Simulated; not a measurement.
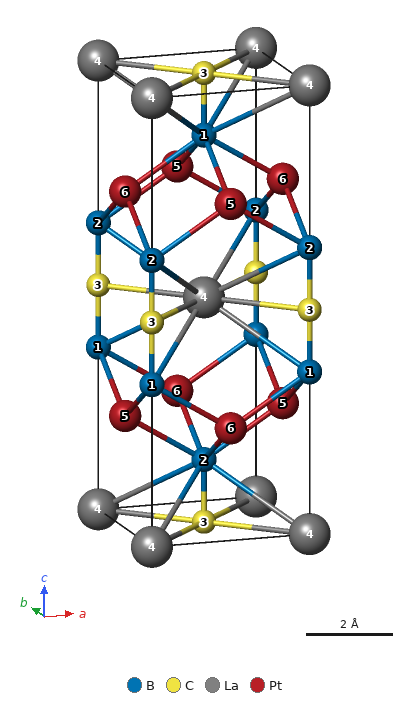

**Figure 1.** The structure as given in the input (ball-and-stick view of the cell 2 times as large as that of the calculation, set on its symmetry axes, seen slightly off an axis; atoms are numbered from 1 in the order of the input).

# Run report: LaPt2B2C, single-point calculation

System: LaPt2B2C (6 atoms in the cell).
Method: DFT, PBEsol, plane waves, PAW, spin-orbit coupling.

The structure derives from a Materials Project entry. Figures and captions count atoms from 1; the log counts them from 0 in places.

**The input**
```yaml
crystal:
  lattice:
    - [-1.9476603729, 1.9476603729, 5.4035438013]
    - [1.9476603729, -1.9476603729, 5.4035438013]
    - [1.9476603729, 1.9476603729, -5.4035438013]
  atoms:
    - { symbol: B, position: [0.3614615344, 0.3614615344, 0.0] }
    - { symbol: B, position: [0.6385384656, 0.6385384656, 0.0] }
    - { symbol: C, position: [0.5, 0.5, 0.0] }
    - { symbol: La, position: [0.0, 0.0, 0.0] }
    - { symbol: Pt, position: [0.75, 0.25, 0.5] }
    - { symbol: Pt, position: [0.25, 0.75, 0.5] }
basis:
  ecutwfc: 420
  ecutrho_ratio: 4
kpoints:
  mp_grid: { grid: [15, 15, 15] }
hamiltonian:
  xc: pbesol
scf:
  occupations: { method: gaussian, width: 0.15 }
output:
  forces: true
  stress: true
magnetization:
  noncollinear: true
  spin_orbit: true
```

Run as:
```bash
dft run input.yaml --threads 8 --pin off --max-ram 15360MiB --backend cpu --events-out ev --progress --plain --runs-dir out
```

**Output**
```
basis.fft_grid_basis auto: the FFT boxes are laid along the combinations [[1, 0, 1], [0, 1, 1], [0, 0, 1]] of the cell's own vectors, 3.895, 3.895 and 6.065 Å long. The dense box has 27×27×45 points. Along the cell's own vectors, as sized, it would have 45×45×45, 2.78 times as many. Of the 16 symmetry operations that the crystal satisfies within crystal.symmetry.tolerance (time reversal apart; of a slab, those that keep its plane) the dense box along the cell's own vectors carries 16, and the one as laid loses 12 of those. basis.fft_grid_basis: typed keeps the cell's own vectors: state it where this run's energies or levels are differenced outside the engine with another run's, or held beside a run that keeps those vectors.
Engine: dft, x86_64-unknown-linux-gnu
Pseudopotentials: kind: paw_fr
Pseudopotential: B, paw_fr, valence charge 3, recommended cutoff 420 eV (normal), B.paw#standard-fr
Pseudopotential: C, paw_fr, valence charge 4, recommended cutoff 420 eV (normal), C.paw#standard-fr
Pseudopotential: La, paw_fr, valence charge 11, recommended cutoff 420 eV (normal), La.paw#standard-fr
Pseudopotential: Pt, paw_fr, valence charge 18, recommended cutoff 420 eV (normal), Pt.paw#standard-fr
Functional definition: PBEsol
  exchange = pbesol_x
  correlation = pbesol_c
non-collinear run that drives no moment, with spin-orbit: no starting moment large enough to seed its density (crystal.atoms[].spin), no starting occupations that ask for one, no magnetisation constraint and no magnetic field, so the semilocal B_xc is pinned to zero
Crystal: 6 atoms, lattice volume = 81.991 Å³
Basis set: ecut = 420 eV, 1631 PW (Γ), FFT grids on a1+a3, a2+a3, a3, exchange–correlation on 54×54×90 points (8 copies of the dense FFT grid, shifted against one another)
Bands: 70, of which v1, the nominal top of the filled ones, is band 57 counted from 1 (56 counted from 0)
Symmetry: 16 space group operations + 16 with time reversal
Magnetic group: BNS 139.532 (UNI 1192), of the structure as read, at distance tolerance 4.3e-5 Å
k-points: 288 of 3375
Projection manifold: j_resolved (fully-relativistic pseudo-atomic orbitals)
Non-local potential: B, projectors of the file, l = 0: 2, l = 1: 4, l = 2: 2
Non-local potential: C, projectors of the file, l = 0: 2, l = 1: 4, l = 2: 2
Non-local potential: La, projectors of the file, l = 0: 3, l = 1: 4, l = 2: 4, l = 3: 6
Non-local potential: Pt, projectors of the file, l = 0: 3, l = 1: 4, l = 2: 4, l = 3: 2
PAW form: soft (Blöchl's): semilocal exchange-correlation on the pseudo side does not see the compensation charge
PAW frozen core: B, regenerated for the run's functional, and the local potential with it (the file was generated under x = pbe(κ = 0.804, μ = 0.2195149727645171), c = pbe(β = 0.06672455060314922))
PAW frozen core: C, regenerated for the run's functional, and the local potential with it (the file was generated under x = pbe(κ = 0.804, μ = 0.2195149727645171), c = pbe(β = 0.06672455060314922))
PAW frozen core: La, regenerated for the run's functional, and the local potential with it (the file was generated under x = pbe(κ = 0.804, μ = 0.2195149727645171), c = pbe(β = 0.06672455060314922))
PAW frozen core: Pt, regenerated for the run's functional, and the local potential with it (the file was generated under x = pbe(κ = 0.804, μ = 0.2195149727645171), c = pbe(β = 0.06672455060314922))
PAW one-centre angular grid: B, 110 points (default); XC on 64 Gauss nodes
PAW one-centre angular grid: C, 110 points (default); XC on 64 Gauss nodes
PAW one-centre angular grid: La, 590 points (default); XC on 64 Gauss nodes
PAW one-centre angular grid: Pt, 590 points (default); XC on 64 Gauss nodes
Initial density: superposition of atomic densities (chi_scale 0.1, normalization cell, long waves kept (reshape's long-wave potential 0.00 eV rms))
Initial wavefunctions: pseudopotential atomic-orbital guess
Functional: x = pbesol(κ = 0.804, μ = 0.12345679012345678), c = pbesol(β = 0.046)
SCF iter   1: F=—  HF=-31578.703668 eV  |F-HF|=—  |Δ(HF+E_count)|=         —  Δρ=4.77e-1  dr2=4.52e2  dr2_m=0.00e0 (ungated)  ethr=3.10e-3  |M|=0.00e0 ∫|m|=0.00e0 μB  |m|>n=0.0e0 m-floor=0.0e0 τ_xc=0.0e0  β_m=0.30  ⟨swp⟩=4.3  Hψ=40996  notcnv=0
preconditioner: auto → Kerker (q_TF=auto, 2.568 Å⁻¹)  [metal: Δε(μ)=0.000 eV  Ē_g=6.883 eV  σ=0.150 eV  W_gap=0.00  n_scr=32 (ndim 8)  ℏωp=25.6 eV  f_vac=0.000  D(μ)=16.72/eV (n_scr^D=310)]
spin=Noncollinear: Kerker preconditioning applied to the charge; magnetization (m_x, m_y, m_z) channels mix plain (no charge-response kernel on spin).
SCF iter   2: F=—  HF=-31562.394215 eV  |F-HF|=—  |Δ(HF+E_count)|=    1.63e1  Δρ=1.06e-1  dr2=1.22e1  dr2_m=0.00e0 (ungated)  ethr=3.10e-3  |M|=0.00e0 ∫|m|=0.00e0 μB  |m|>n=0.0e0 m-floor=0.0e0 τ_xc=0.0e0  β_m=0.28  ⟨swp⟩=13.0  Hψ=62998  notcnv=0  defer=362
SCF iter   3: F=—  HF=-31560.484912 eV  |F-HF|=—  |Δ(HF+E_count)|=    1.91e0  Δρ=7.94e-2  dr2=6.47e0  dr2_m=0.00e0 (ungated)  ethr=3.10e-3  |M|=0.00e0 ∫|m|=0.00e0 μB  |m|>n=0.0e0 m-floor=0.0e0 τ_xc=0.0e0  β_m=0.64  ⟨swp⟩=3.1  Hψ=19260  notcnv=0  defer=1750
SCF iter   4: F=—  HF=-31558.032003 eV  |F-HF|=—  |Δ(HF+E_count)|=    2.45e0  Δρ=1.57e-2  dr2=2.30e-1  dr2_m=0.00e0 (ungated)  ethr=3.10e-3  |M|=0.00e0 ∫|m|=0.00e0 μB  |m|>n=0.0e0 m-floor=0.0e0 τ_xc=0.0e0  β_m=0.82  ⟨swp⟩=7.4  Hψ=24706  notcnv=0  defer=1836
SCF iter   5: F=—  HF=-31557.950243 eV  |F-HF|=—  |Δ(HF+E_count)|=   8.18e-2  Δρ=5.62e-3  dr2=4.91e-2  dr2_m=0.00e0 (ungated)  ethr=4.03e-4  |M|=0.00e0 ∫|m|=0.00e0 μB  |m|>n=0.0e0 m-floor=0.0e0 τ_xc=0.0e0  β_m=0.91  ⟨swp⟩=6.5  Hψ=22158  notcnv=0  defer=1896
SCF iter   6: F=—  HF=-31557.944893 eV  |F-HF|=—  |Δ(HF+E_count)|=   5.35e-3  Δρ=3.68e-3  dr2=2.35e-2  dr2_m=0.00e0 (ungated)  ethr=8.62e-5  |M|=0.00e0 ∫|m|=0.00e0 μB  |m|>n=0.0e0 m-floor=0.0e0 τ_xc=0.0e0  β_m=0.96  ⟨swp⟩=2.6  Hψ=18554  notcnv=0  defer=1778
SCF iter   7: F=—  HF=-31557.940998 eV  |F-HF|=—  |Δ(HF+E_count)|=   3.89e-3  Δρ=2.06e-3  dr2=7.29e-3  dr2_m=0.00e0 (ungated)  ethr=4.12e-5  |M|=0.00e0 ∫|m|=0.00e0 μB  |m|>n=0.0e0 m-floor=0.0e0 τ_xc=0.0e0  β_m=0.95  ⟨swp⟩=2.4  Hψ=12405  notcnv=0  defer=1756
SCF iter   8: F=—  HF=-31557.939338 eV  |F-HF|=—  |Δ(HF+E_count)|=   1.66e-3  Δρ=8.69e-4  dr2=1.44e-3  dr2_m=0.00e0 (ungated)  ethr=1.28e-5  |M|=0.00e0 ∫|m|=0.00e0 μB  |m|>n=0.0e0 m-floor=0.0e0 τ_xc=0.0e0  β_m=0.89  ⟨swp⟩=2.5  Hψ=14692  notcnv=0  defer=1758
SCF iter   9: F=—  HF=-31557.939041 eV  |F-HF|=—  |Δ(HF+E_count)|=   2.97e-4  Δρ=3.96e-4  dr2=2.78e-4  dr2_m=0.00e0 (ungated)  ethr=2.53e-6  |M|=0.00e0 ∫|m|=0.00e0 μB  |m|>n=0.0e0 m-floor=0.0e0 τ_xc=0.0e0  β_m=0.81  ⟨swp⟩=2.2  Hψ=12623  notcnv=0  defer=1750
SCF iter  10: F=—  HF=-31557.938964 eV  |F-HF|=—  |Δ(HF+E_count)|=   7.70e-5  Δρ=3.57e-5  dr2=1.34e-6  dr2_m=0.00e0 (ungated)  ethr=4.88e-7  |M|=0.00e0 ∫|m|=0.00e0 μB  |m|>n=0.0e0 m-floor=0.0e0 τ_xc=0.0e0  β_m=0.91  ⟨swp⟩=2.2  Hψ=16264  notcnv=0  defer=1750
SCF iter  11: F=—  HF=-31557.938688 eV  |F-HF|=—  |Δ(HF+E_count)|=   2.76e-4  Δρ=1.00e-5  dr2=1.13e-7  dr2_m=0.00e0 (ungated)  ethr=2.35e-9  |M|=0.00e0 ∫|m|=0.00e0 μB  |m|>n=0.0e0 m-floor=0.0e0 τ_xc=0.0e0  β_m=0.95  ⟨swp⟩=3.2  Hψ=20980  notcnv=0  defer=1748
SCF iter  12: F=-31557.938688 eV  HF=-31557.938688 eV  |F-HF|=4.87e-9  |Δ(HF+E_count)|=   7.02e-9  Δρ=2.70e-6  dr2=9.00e-9  dr2_m=0.00e0 (ungated)  ethr=1.75e-10  |M|=0.00e0 ∫|m|=0.00e0 μB  |m|>n=0.0e0 m-floor=0.0e0 τ_xc=0.0e0  ⟨swp⟩=16.1  Hψ=65895  notcnv=0
SCF 1 converged in 12 iterations: F = -31557.938688 eV  dr2 = 9.00e-9
  greatest PAW one-centre occupation: 1.000 electrons in one spin orbital (limit 2), on the Pt atom at site 5 (counted from 0), in its partial waves of l = 0
```

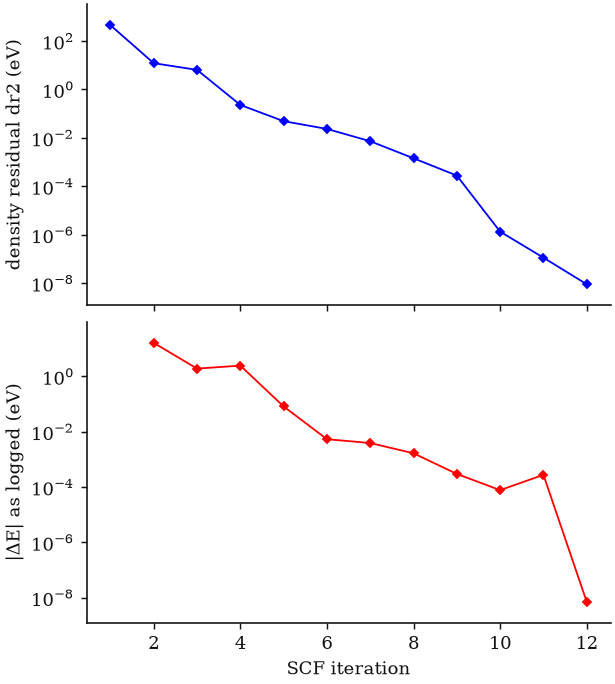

**Figure 2.** Convergence of the self-consistent field: density residual dr2 and size of the energy change against the SCF iteration. The residual falls at every step.

```
SCF converged after 12 iterations
Magnetization: |M| = 0.0000 μB,  M = (+0.0000, +0.0000, +0.0000) μB
Absolute magnetization: 0.0000 μB (∫|m|)
  site 0: m = (+0.0000, +0.0000, +0.0000) μB, |m| = 0.0000 μB  (R = 0.62 Å)
  site 1: m = (+0.0000, +0.0000, +0.0000) μB, |m| = 0.0000 μB  (R = 0.62 Å)
  site 2: m = (+0.0000, +0.0000, +0.0000) μB, |m| = 0.0000 μB  (R = 0.62 Å)
  site 3: m = (+0.0000, +0.0000, +0.0000) μB, |m| = 0.0000 μB  (R = 1.14 Å)
  site 4: m = (+0.0000, +0.0000, +0.0000) μB, |m| = 0.0000 μB  (R = 0.94 Å)
  site 5: m = (+0.0000, +0.0000, +0.0000) μB, |m| = 0.0000 μB  (R = 0.94 Å)
Free energy (F): -31557.938688 eV
Harris-Foulkes:  -31557.938688 eV  (|F-HF|=4.87e-9)
Internal energy: -31557.913794 eV  (E = F + TS)
E sigma→0 (E₀):  -31557.926241 eV
Entropy (-TS):   -0.024895 eV (-4.149 meV/atom)
Fermi energy:    16.387483 eV
--- Per-component energies (eV) ---
  E_band       = -443.571604
  E_kinetic    = 1650.744970
  E_local      = -5067.710385  (includes V_loc(G=0)·N_el)
  E_nonlocal   = 526.332055
  E_hartree    = 1992.962021
  E_xc         = -772.065106
  E_vxc        = -889.529004  (∫ρ·V_xc dr)
  E_paw        = -24263.328779  (= ΣΔE_a)
  E_vpaw       = -649.333028  (= ΣTr[D̂ρ^β])
  E_aug_tail   = 0.000297  (compensation charges beyond the density's cutoff)
  E_ewald      = -5625.654312
  E_core_change = 0.805445  (= ΣΔE_core)
  E_smearing   = -0.024895  (= −TS)
  E_closure    = 0.000000  (closes the sum)
  Σ components = -31557.938688   (vs F -31557.938688, Δ=0.00e0)
--- Forces (eV/Å), atoms counted from 1 ---
  atom   1  B      0.00000000     0.00000000     0.04372233
  atom   2  B     -0.00000000     0.00000000    -0.04372233
  atom   3  C     -0.00000000     0.00000000     0.00000000
  atom   4  La     0.00000000     0.00000000     0.00000000
  atom   5  Pt     0.00000000     0.00000000     0.00000000
  atom   6  Pt     0.00000000    -0.00000000     0.00000000
  max |Σ_I F_I| component: 1.39e-17 eV/Å
--- Stress (GPa, compression-positive) ---
       -6.752722       0.000000      -0.000000
        0.000000      -6.752722       0.000000
       -0.000000       0.000000      -6.121624
  P = ⅓ Tr σ = -6.5424 GPa (-65.424 kbar)
```

**Summary**

- outcome: converged
- space group (tolerance 0.01 Å): I4/mmm (139)
- electrons treated: 57
- free energy: −31557.9387 eV
- Fermi energy: 16.387 eV
- net moment of the cell: 0.00 μB
- integrated absolute moment: 0.00 μB
- pressure: −6.54 GPa
- largest force (length of the vector): 0.044 eV/Å
- hardware: 8 threads of Intel Xeon @ 2.90GHz (Ice Lake), 32 GiB of memory available, shared host
- wall time: 52 s (CPU time 6.6 min)
- peak memory: 2.8 GiB

**Notes**

Settings chosen away from the usual ones: scf.occupations.method = "gaussian", scf.occupations.width = 0.15, kpoints.mp_grid.grid = [15, 15, 15]. The cell is under a tension of 6.5 GPa at this level, so it is not at its equilibrium volume.
